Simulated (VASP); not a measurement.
# Structure of GaCo

GaCo (space group Pm3̄m, No. 221), with a = 2.852 Å. This is the relaxed structure, by PBE with D3(BJ) dispersion in VASP.

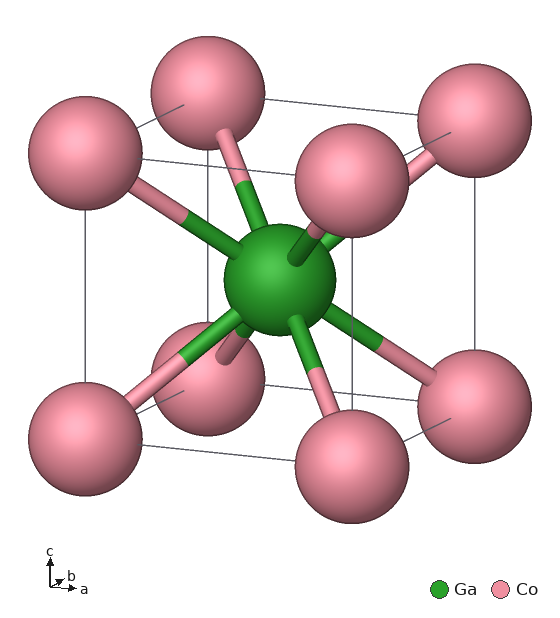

An atom on a face belongs half to this cell, one on an edge a quarter and one at a corner an eighth, since the neighbouring cells share it. That gives:

| element | place | drawn | share of each | atoms |
| --- | --- | --- | --- | --- |
| Ga | inside | 1 | 1 | 1 |
| Co | at a corner | 8 | 1/8 | 1 |

So the cell holds 1 Ga and 1 Co, which is one formula unit of GaCo.

Its volume is 23.20 Å³ and the atoms in it weigh 128.66 u, so the density is 128.66 × 1.6605 / 23.20 = 9.21 g/cm³.

Cost of the run (VASP, cell relaxation, PBE+D3(BJ), spin-polarised, GaCo, 2 atoms, k-mesh 7×7×7, cutoff 520 eV): 26 s of wall time on 2 MPI ranks of AMD EPYC 7R43 (Zen 3), shared host.
